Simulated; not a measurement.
**BH3S (triplet): correlated methods under varied settings at distance B1–H4 along a hydrogen transfer = 1.538 Å**

What do other methods, bases and active spaces give for BH3S (triplet) at this geometry, and how long do they take?

Computed with an electronic-structure code, Gaussian basis. Level: the settings change from run to run.

### 1 The geometry

The geometry derives from fragments relaxed apart (PBE0/def2-TZVP) and kept rigid, so it is no stationary point. A hydrogen atom is moved between rigid fragments.

5 atoms, charge 0, spin multiplicity 3.

Atoms are counted from 1 here; the program's logs count them from 0.

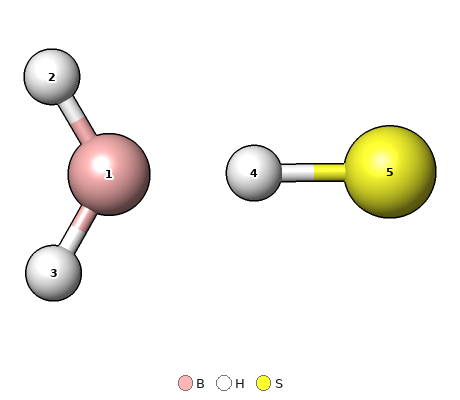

The geometry (boron pink, hydrogen white, sulfur yellow); atoms are numbered from 1 in the order of the file.

### 2 HF/cc-pVDZ

Input file in.yaml:

```yaml
crystal:
  periodic: [false, false, false]
  atoms:
    - {symbol: B, position_ang: [-2.086560, 0.000000, 0.000000]}
    - {symbol: H, position_ang: [-2.683293, 1.033571, 0.000000]}
    - {symbol: H, position_ang: [-2.683293, -1.033571, 0.000000]}
    - {symbol: H, position_ang: [-0.548560, 0.000000, 0.000000]}
    - {symbol: S, position_ang: [0.889440, 0.000000, 0.000000]}
basis:
  gaussian: {orbitals: cc-pVDZ}
magnetization: {spin_polarized: true, initial_magnetization: 2}
hamiltonian: {xc: hf}
output: {forces: true, orbitals: {seedname: orbitals}}
```

Started as:

```sh
> dft run in.yaml --threads 1 --pin off --events-out ev --progress --plain --max-ram 2393MiB
```

What it wrote:

```text
Functional definition: HF
  name "HF"
  cite "Fock, Z. Phys. 61, 126 (1930) doi:10.1007/BF01340294"
  parent pbe
  exchange = exact_x
  correlation = 0
453 factors; integrals over basis functions are off by at most 1.4e-3 eV
mean field evaluation 1: about -11531.8782 eV, gradient 9.3e0 eV
mean field evaluation 2: about -11531.9022 eV, gradient 9.4e0 eV
mean field evaluation 4: about -11532.9284 eV, gradient 1.3e0 eV
mean field evaluation 8: about -11532.9546 eV, gradient 4.4e-4 eV
mean field evaluation 16: about -11532.9546 eV, gradient 4.9e-6 eV
mean field evaluation 32: about -11532.9127 eV, gradient 4.3e-1 eV
mean field evaluation 64: about -11532.9154 eV, gradient 1.9e-5 eV
mean field evaluation 96: about -11532.9546 eV, gradient 4.4e-6 eV
mean field -11532.95459641 eV, -423.8282641007 hartree, gradient 4.9e-6 eV, S^2 2.030890; 4 other end points of the search recorded, 0 dependent functions left out
the calculation of the forces begins
reference -11532.95459641 eV, -423.8282641007 hartree; 13, 11 occupied and 34, 36 virtual orbitals, 453 factors
Total energy: -11532.95459641 eV, -423.8282641007 hartree
Atom 0 at    -2.086560     0.000000     0.000000 Å, force    -0.787890     0.000000    -0.000000 eV/Å
Atom 1 at    -2.683293     1.033571     0.000000 Å, force     0.258703     0.217995     0.000000 eV/Å
Atom 2 at    -2.683293    -1.033571     0.000000 Å, force     0.258703    -0.217995     0.000000 eV/Å
Atom 3 at    -0.548560     0.000000     0.000000 Å, force    -1.622574     0.000000    -0.000000 eV/Å
Atom 4 at     0.889440     0.000000     0.000000 Å, force     1.893058     0.000000     0.000000 eV/Å
Dipole moment:    -0.417953    -0.000000     0.000000 e Å
```

Run time: 0.85 s. Hardware: 1 thread of Intel Xeon Platinum 8488C, shared host.

From the report: ⟨S²⟩ of the determinant 2.031 (pure triplet: 2.00).

### 3 CASSCF(4,5)/cc-pVDZ

in.yaml, as its differences from that of step 2:

```diff
@@ -10,4 +10,4 @@
   gaussian: {orbitals: cc-pVDZ}
-magnetization: {spin_polarized: true, initial_magnetization: 2}
-hamiltonian: {xc: hf}
-output: {forces: true, orbitals: {seedname: orbitals}}
+magnetization: {spin_polarized: false, initial_magnetization: 2}
+correlation: {active_space: {window: {electrons: 4, orbitals: 5}, states: [{multiplicity: 3, weights: [1, 1, 1]}], root: 0}}
+output: {forces: true}
```

Same command.

What it wrote, cut to the lines that bear on the results:

```text
Functional definition: HF
  name "HF"
  cite "Fock, Z. Phys. 61, 126 (1930) doi:10.1007/BF01340294"
  parent pbe
[...]
868 factors; integrals over basis functions are off by at most 2.0e-7 eV
[...]
mean field -11532.67881301 eV, -423.8181292477 hartree, gradient 2.9e-6 eV, S^2 2.000000; 6 other end points of the search recorded, 0 dependent functions left out
reference -11532.67881301 eV, -423.8181292477 hartree; 13, 11 occupied and 34, 36 virtual orbitals, 868 factors
state -11532.75853101 eV, -423.8210588301 hartree
state -11532.62722730 eV, -423.8162335079 hartree
state -11531.05782036 eV, -423.7585588664 hartree
[...]
Total energy: -11532.75853101 eV, -423.8210588301 hartree
Atom 0 at    -2.086560     0.000000     0.000000 Å, force    -1.248802     0.000000     0.000000 eV/Å
Atom 1 at    -2.683293     1.033571     0.000000 Å, force     0.276768     0.213220     0.000000 eV/Å
Atom 2 at    -2.683293    -1.033571     0.000000 Å, force     0.276768    -0.213220    -0.000000 eV/Å
Atom 3 at    -0.548560     0.000000     0.000000 Å, force    -0.603889     0.000000     0.000000 eV/Å
Atom 4 at     0.889440     0.000000     0.000000 Å, force     1.299155    -0.000000    -0.000000 eV/Å
Dipole moment:    -0.452194    -0.000000    -0.000000 e Å
```

Run time: 2.5 s. Hardware: 1 thread of Intel Xeon Platinum 8488C, shared host.

From the report: 100 determinants; active occupations (of the averaged states) 1.66, 1.33, 0.67, 0.33, 0.01.

### 4 MP2 on UHF/STO-3G

in.yaml, as its differences from that of step 3:

```diff
@@ -9,5 +9,4 @@
 basis:
-  gaussian: {orbitals: cc-pVDZ}
-magnetization: {spin_polarized: false, initial_magnetization: 2}
-correlation: {active_space: {window: {electrons: 4, orbitals: 5}, states: [{multiplicity: 3, weights: [1, 1, 1]}], root: 0}}
-output: {forces: true}
+  gaussian: {orbitals: STO-3G}
+magnetization: {spin_polarized: true, initial_magnetization: 2}
+correlation: {method: mp2, electrons: outside_noble_gas}
```

Same command.

What it wrote:

```text
Functional definition: HF
  name "HF"
  cite "Fock, Z. Phys. 61, 126 (1930) doi:10.1007/BF01340294"
  parent pbe
  exchange = exact_x
  correlation = 0
196 factors; integrals over basis functions are off by at most 3.6e-5 eV
mean field evaluation 1: about -11403.3278 eV, gradient 1.1e1 eV
mean field evaluation 2: about -11403.3499 eV, gradient 1.1e1 eV
mean field evaluation 4: about -11404.7770 eV, gradient 1.5e0 eV
mean field evaluation 8: about -11404.8174 eV, gradient 2.1e-2 eV
mean field evaluation 16: about -11404.7946 eV, gradient 1.0e-6 eV
mean field evaluation 32: about -11404.8174 eV, gradient 8.7e-3 eV
mean field -11404.81743071 eV, -419.1193101158 hartree, gradient 2.7e-6 eV, S^2 2.034795; 6 other end points of the search recorded, 0 dependent functions left out
6 core orbitals not correlated: weight in the atoms' cores, before any rotation towards them, 1.000 or more for the frozen orbitals, at most 0.000 for the correlated occupied ones
reference -11404.81743071 eV, -419.1193101158 hartree; 7, 5 occupied and 4, 6 virtual orbitals, 196 factors
second order -1.09170206 eV of doubles, -0.00000000 eV of singles
Total energy: -11405.90913278 eV, -419.1594294267 hartree
```

It took 0.27 s on 1 thread of Intel Xeon Platinum 8488C, shared host.

From the report: ⟨S²⟩ of the determinant 2.035 (pure triplet: 2.00).

### 5 CCSD(T) on UHF/def2-SVP

in.yaml, as its differences from that of step 4:

```diff
@@ -9,4 +9,4 @@
 basis:
-  gaussian: {orbitals: STO-3G}
+  gaussian: {orbitals: def2-SVP}
 magnetization: {spin_polarized: true, initial_magnetization: 2}
-correlation: {method: mp2, electrons: outside_noble_gas}
+correlation: {method: ccsd_t, electrons: valence}
```

The command is unchanged.

What it wrote, cut to the lines that bear on the results:

```text
Functional definition: HF
  name "HF"
  cite "Fock, Z. Phys. 61, 126 (1930) doi:10.1007/BF01340294"
  parent pbe
[...]
463 factors; integrals over basis functions are off by at most 1.5e-3 eV
[...]
mean field -11528.83941245 eV, -423.6770338796 hartree, gradient 1.7e-6 eV, S^2 2.030641; 10 other end points of the search recorded, 0 dependent functions left out
determinant -11528.83941245 eV, -423.6770338796 hartree, with singles and doubles -11535.06667479 eV, -423.9058815493 hartree
determinant -11528.80988822 eV, -423.6759488839 hartree, with singles and doubles -11535.03360067 eV, -423.9046660979 hartree
determinant -11527.20121923 eV, -423.6168313890 hartree, with singles and doubles -11533.59553281 eV, -423.8518180789 hartree
determinant -11527.18787055 eV, -423.6163408341 hartree, with singles and doubles -11533.58351683 eV, -423.8513764999 hartree
determinant -11526.31808455 eV, -423.5843767881 hartree, with singles and doubles -11532.67686704 eV, -423.8180577347 hartree
determinant -11528.83941245 eV, -423.6770338796 hartree, with singles and doubles -11535.06689151 eV, -423.9058895138 hartree
determinant -11528.80988822 eV, -423.6759488839 hartree, with singles and doubles -11535.03374945 eV, -423.9046715658 hartree
6 core orbitals not correlated: weight in the atoms' cores, before any rotation towards them, 1.000 or more for the frozen orbitals, at most 0.000 for the correlated occupied ones
reference -11528.83941245 eV, -423.6770338796 hartree; 7, 5 occupied and 34, 36 virtual orbitals, 463 factors
second order -5.13051957 eV of doubles, -0.00000000 eV of singles
cycle   1  -6.22747324 eV  change    5.8e-6 eV  update   2.2e-6
perturbative correction -0.12911960 eV, -0.0047450576 hartree
Total energy: -11535.19600529 eV, -423.9106343576 hartree
```

It took 5.5 s on 1 thread of Intel Xeon Platinum 8488C, shared host.

From the report: ⟨S²⟩ of the determinant 2.031 (pure triplet: 2.00); correlation -6.3566 eV; T1 0.015; largest double amplitude 0.05.

### 6 BCCD on UHF/6-31G

in.yaml, as its differences from that of step 5:

```diff
@@ -9,4 +9,5 @@
 basis:
-  gaussian: {orbitals: def2-SVP}
+  gaussian: {orbitals: 6-31G}
 magnetization: {spin_polarized: true, initial_magnetization: 2}
-correlation: {method: ccsd_t, electrons: valence}
+correlation: {method: bccd, electrons: outside_noble_gas}
+output: {forces: true}
```

The command is unchanged.

What it wrote, cut to the lines that bear on the results:

```text
Functional definition: HF
  name "HF"
  cite "Fock, Z. Phys. 61, 126 (1930) doi:10.1007/BF01340294"
  parent pbe
[...]
362 factors; integrals over basis functions are off by at most 2.7e-4 eV
[...]
mean field -11531.53993348 eV, -423.7762761968 hartree, gradient 1.3e-6 eV, S^2 2.028670; 10 other end points of the search recorded, 0 dependent functions left out
determinant -11531.53993348 eV, -423.7762761968 hartree, with singles and doubles -11534.45275991 eV, -423.8833205937 hartree
determinant -11531.50237070 eV, -423.7748957903 hartree, with singles and doubles -11534.40743977 eV, -423.8816551092 hartree
determinant -11529.74464922 eV, -423.7103007171 hartree, with singles and doubles -11532.93255040 eV, -423.8274539248 hartree
determinant -11529.74036051 eV, -423.7101431100 hartree, with singles and doubles -11532.92849935 eV, -423.8273050514 hartree
[...]
reference -11531.53993348 eV, -423.7762761968 hartree; 7, 5 occupied and 15, 17 virtual orbitals, 362 factors
second order -2.21612144 eV of doubles, -0.00000000 eV of singles
cycle   1  -2.90919737 eV  change    3.6e-3 eV  update   5.2e-3
[...]
cycle  15  -2.90682466 eV  change   -4.4e-9 eV  update   1.6e-8
[...]
Total energy: -11534.44675814 eV, -423.8831000326 hartree
Atom 0 at    -2.086560     0.000000     0.000000 Å, force    -0.228238     0.000000     0.000000 eV/Å
Atom 1 at    -2.683293     1.033571     0.000000 Å, force     0.137221     0.368099    -0.000000 eV/Å
Atom 2 at    -2.683293    -1.033571     0.000000 Å, force     0.137221    -0.368099    -0.000000 eV/Å
Atom 3 at    -0.548560     0.000000     0.000000 Å, force    -2.966644    -0.000000    -0.000000 eV/Å
Atom 4 at     0.889440     0.000000     0.000000 Å, force     2.920440     0.000000    -0.000000 eV/Å
Dipole moment:    -0.427975    -0.000000    -0.000000 e Å
```

It took 2.5 s on 1 thread of Intel Xeon Platinum 8488C, shared host.

From the report: ⟨S²⟩ of the determinant 2.029 (pure triplet: 2.00); correlation -2.9068 eV; largest double amplitude 0.05.

### 7 CISD/6-31G*

in.yaml, as its differences from that of step 6:

```diff
@@ -9,5 +9,4 @@
 basis:
-  gaussian: {orbitals: 6-31G}
-magnetization: {spin_polarized: true, initial_magnetization: 2}
-correlation: {method: bccd, electrons: outside_noble_gas}
-output: {forces: true}
+  gaussian: {orbitals: "6-31G*"}
+magnetization: {spin_polarized: false, initial_magnetization: 2}
+correlation: {active_space: {ras: {orbitals: [5, 2, 27], electrons: 12, max_holes: 2, max_particles: 2}, fixed_orbitals: true}}
```

The command is unchanged.

What it wrote:

```text
Functional definition: HF
  name "HF"
  cite "Fock, Z. Phys. 61, 126 (1930) doi:10.1007/BF01340294"
  parent pbe
  exchange = exact_x
  correlation = 0
401 factors; integrals over basis functions are off by at most 8.8e-4 eV
mean field evaluation 1: about -11530.9743 eV, gradient 1.2e1 eV
mean field evaluation 2: about -11530.9959 eV, gradient 1.2e1 eV
mean field evaluation 4: about -11531.9573 eV, gradient 1.6e0 eV
mean field evaluation 8: about -11531.9730 eV, gradient 2.4e-3 eV
mean field evaluation 16: about -11531.9343 eV, gradient 5.4e-2 eV
mean field evaluation 32: about -11531.9729 eV, gradient 1.4e-2 eV
mean field evaluation 64: about -11531.9344 eV, gradient 5.5e-3 eV
mean field -11531.97302947 eV, -423.7921921809 hartree, gradient 1.5e-6 eV, S^2 2.000000; 6 other end points of the search recorded, 0 dependent functions left out
reference -11531.97302947 eV, -423.7921921809 hartree; 13, 11 occupied and 27, 29 virtual orbitals, 401 factors
state -11537.27776072 eV, -423.9871374587 hartree
Total energy: -11537.27776072 eV, -423.9871374587 hartree
```

Wall time 2.9 s (1 thread of Intel Xeon Platinum 8488C, shared host).

From the report: 43,784 determinants.

### 8 BCCD(T)/def2-SVP

Input file in.yaml:

```yaml
crystal:
  periodic: [false, false, false]
  atoms:
    - {symbol: B, position_ang: [-2.086560, 0.000000, 0.000000]}
    - {symbol: H, position_ang: [-2.683293, 1.033571, 0.000000]}
    - {symbol: H, position_ang: [-2.683293, -1.033571, 0.000000]}
    - {symbol: H, position_ang: [-0.548560, 0.000000, 0.000000]}
    - {symbol: S, position_ang: [0.889440, 0.000000, 0.000000]}
basis:
  gaussian: {orbitals: def2-SVP}
magnetization: {spin_polarized: true, initial_magnetization: 2}
hamiltonian: {xc: {name: PBE0}}
correlation: {method: bccd_t, electrons: valence, diis_vectors: 2}
scf: {omitted_lower_state_checks: [cluster_reference]}
output: {forces: true}
```

Same command.

What it wrote, cut to the lines that bear on the results:

```text
Functional definition: PBE0
  name "PBE0"
  cite "Adamo & Barone, J. Chem. Phys. 110, 6158 (1999) doi:10.1063/1.478522"
  cite "Perdew, Burke & Ernzerhof, Phys. Rev. Lett. 77, 3865 (1996) doi:10.1103/PhysRevLett.77.3865"
  parent pbe
[...]
463 factors; integrals over basis functions are off by at most 1.5e-3 eV
[...]
mean field -11547.07330576 eV, -424.3471170993 hartree, gradient 7.0e-6 eV, S^2 2.007864; 4 other end points of the search recorded, 0 dependent functions left out
6 core orbitals not correlated: weight in the atoms' cores, before any rotation towards them, 1.000 or more for the frozen orbitals, at most 0.000 for the correlated occupied ones
reference -11528.56742949 eV, -423.6670386903 hartree; 7, 5 occupied and 34, 36 virtual orbitals, 463 factors
second order -5.37224493 eV of doubles, -0.15325438 eV of singles
cycle   1  -6.19699805 eV  change   -6.7e-1 eV  update   6.1e-2
[...]
cycle  25  -6.44705133 eV  change   -1.7e-8 eV  update   2.4e-8
perturbative correction -0.13615850 eV, -0.0050037325 hartree
[...]
Total energy: -11535.15063932 eV, -423.9089671892 hartree
Atom 0 at    -2.086560     0.000000     0.000000 Å, force    -0.010321     0.000000    -0.000000 eV/Å
Atom 1 at    -2.683293     1.033571     0.000000 Å, force     0.106569     0.394755    -0.000000 eV/Å
Atom 2 at    -2.683293    -1.033571     0.000000 Å, force     0.106569    -0.394755     0.000000 eV/Å
Atom 3 at    -0.548560     0.000000     0.000000 Å, force    -1.952132    -0.000000     0.000000 eV/Å
Atom 4 at     0.889440     0.000000     0.000000 Å, force     1.749315     0.000000     0.000000 eV/Å
Dipole moment:    -0.305848     0.000000     0.000000 e Å
Checks for a lower state left out: cluster_reference
```

Run time: 20 s. Hardware: 1 thread of Intel Xeon Platinum 8488C, shared host.

From the report: ⟨S²⟩ of the determinant 2.008 (pure triplet: 2.00); correlation -6.5832 eV; largest double amplitude 0.05.

### 9 All runs side by side

Where basis and cores are those of an earlier UCCSDT(Q)/cc-pVDZ run (-11539.4462 eV), and the state is the same kind, the miss against it is given.

```csv
level,correlated,functions,energy (eV),from UCCSDT(Q) (meV),time
HF/cc-pVDZ,,47,-11532.9546,6491.6,0.85 s
"CASSCF(4,5)/cc-pVDZ (lowest root of an average)",,47,-11532.7585,,2.5 s
MP2 on UHF/STO-3G,outside noble gas,17,-11405.9091,,0.27 s
CCSD(T) on UHF/def2-SVP,valence,47,-11535.1960,,5.5 s
BCCD on UHF/6-31G,outside noble gas,28,-11534.4468,,2.5 s
CISD/6-31G*,valence,40,-11537.2778,,2.9 s
BCCD(T)/def2-SVP (on PBE0 orbitals),valence,47,-11535.1506,,20 s
```

### 10 Results

| quantity | value |
| --- | --- |
| runs | 7 |
| quickest | MP2 on UHF/STO-3G, 0.27 s |
| slowest | BCCD(T)/def2-SVP (on PBE0 orbitals), 20 s |

What this shows: Total energies in different bases, with other cores or another treatment of relativity can't be set against each other. BCCD(T)/def2-SVP (on PBE0 orbitals) took 74 times as long as MP2 on UHF/STO-3G; the jobs differ in more than the method. Hartree-Fock, CASSCF and CASCI lack dynamic correlation by design, so their misses are mostly that.
